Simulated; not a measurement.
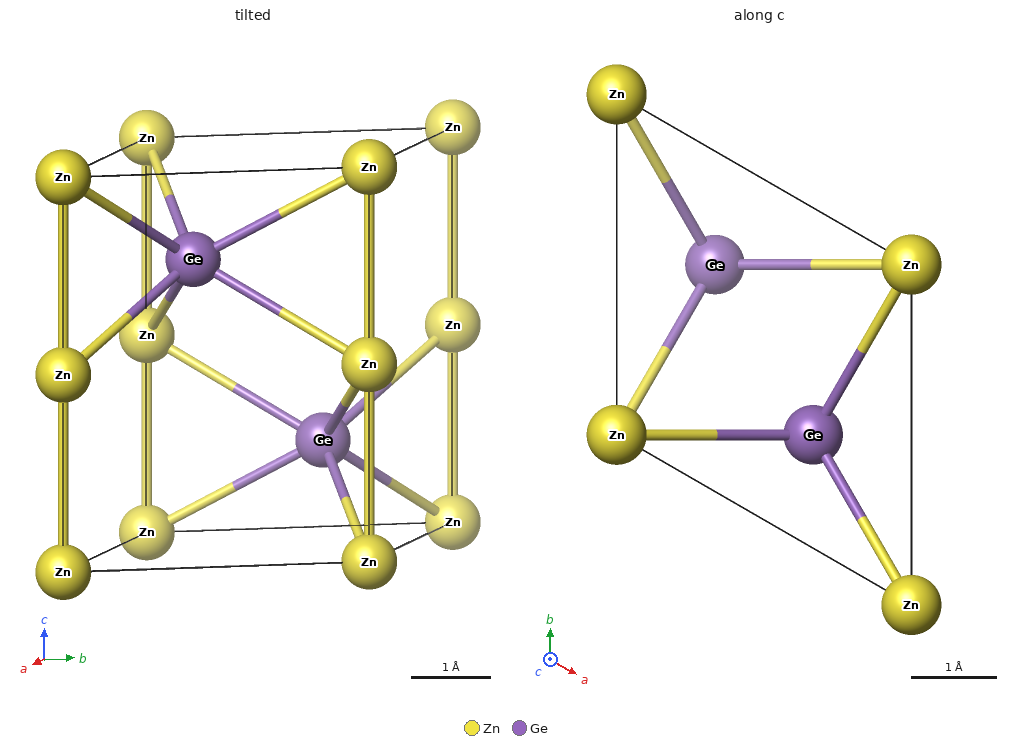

This ball-and-stick model is shown slightly off an axis and along the c axis. Lines trace the edges of the conventional unit cell. Cell: a = 4.03 Å, b = 4.03 Å, c = 5.07 Å, α = 90.00°, β = 90.00°, γ = 120.00°.

The structure was taken from a structure type filled with these elements by a generator (whether the compound takes this form wasn't checked). Earlier steps of the study, as a rule a relaxation of our own, may have changed the cell and positions, so they can lie some per cent off the listed ones. It went into a calculation with the program.

Q: Explain the picture.

A: Its composition is ZnGe. Space group: P6_3/mmc (No. 194). Lattice: primitive hexagonal. It belongs to the family called nickel arsenide (NiAs) type. Atoms per cell: 4 (2 Zn, 2 Ge). Around each Zn lie six Ge and two Zn in a distorted cubic arrangement (about 2.6 Å to Ge, 2.5 Å to Zn). The neighbours of Ge are six Zn at about 2.6 Å. The bonds build a three-dimensional framework.

Method used: unnamed code, DFT PBE+D3(BJ), scalar-relativistic, plane waves, PAW. It ran with plane-wave cutoff 420 eV, k-grid 12×12×10, Gaussian smearing of 0.1 eV, no spin polarisation.

Q: Does it come out as a metal, or with a gap?

A: A metal: bands cross the Fermi level.

Q: List the Bader charges.

A: Zn +0.12 e; Ge -0.12 e.

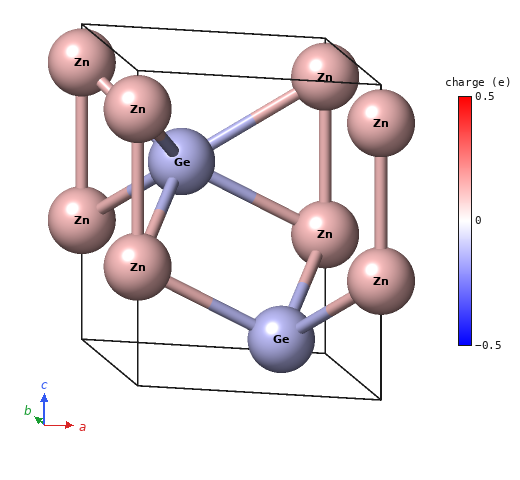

The atoms coloured by those charges. The run's cell of 4 atoms is drawn, so axes and origin can differ from the first picture.

Q: Is the structure relaxed at this level of theory?

A: Yes. All forces vanish to within 0.01 eV/Å. The pressure is 0.0 GPa, close to zero.

The PBE+D3(BJ) single point behind this (4 atoms in its input) took 2.2 min of wall time on one thread of Intel Xeon at 2.5 GHz (Skylake/Cascade Lake), with a peak memory of 0.58 GiB. Command: `dft run input.yaml --threads 1 --pin off --max-ram 2560MiB --backend cpu --events-out ev --progress --plain --runs-dir out`. The host was shared, so the time is rough. The program was a development build.
